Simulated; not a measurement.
# Neighbours in Sb, shell by shell

Sb in the cubic space group Pm3̄m, a = 3.041 Å. This is the relaxed structure, by LDA.

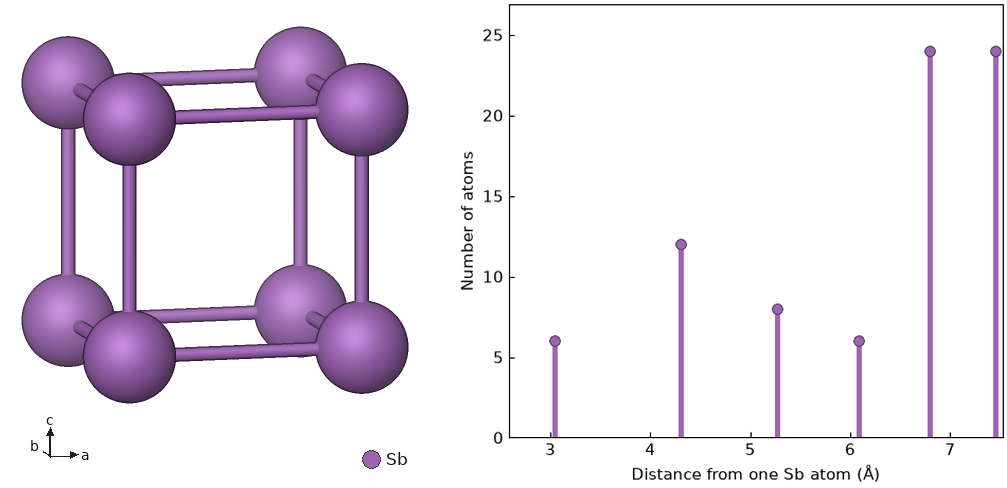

Counting outward from one Sb, the atoms come in shells: 6 Sb at 3.04 Å, 12 Sb at 4.30 Å, 8 Sb at 5.27 Å and 6 Sb at 6.08 Å. These are the distances at which a pair distribution function of the crystal peaks.

| distance (Å) | element | atoms |
| --- | --- | --- |
| 3.041 | Sb | 6 |
| 4.300 | Sb | 12 |
| 5.267 | Sb | 8 |
| 6.081 | Sb | 6 |
| 6.799 | Sb | 24 |
| 7.448 | Sb | 24 |

Sb normally takes another structure (R3̄m).

Measured cost: 2.4 s on 4 threads of Arm Neoverse V2, shared host (cell relaxation, LDA, Sb, 1 atom, k-mesh 12×12×12, cutoff 420 eV).
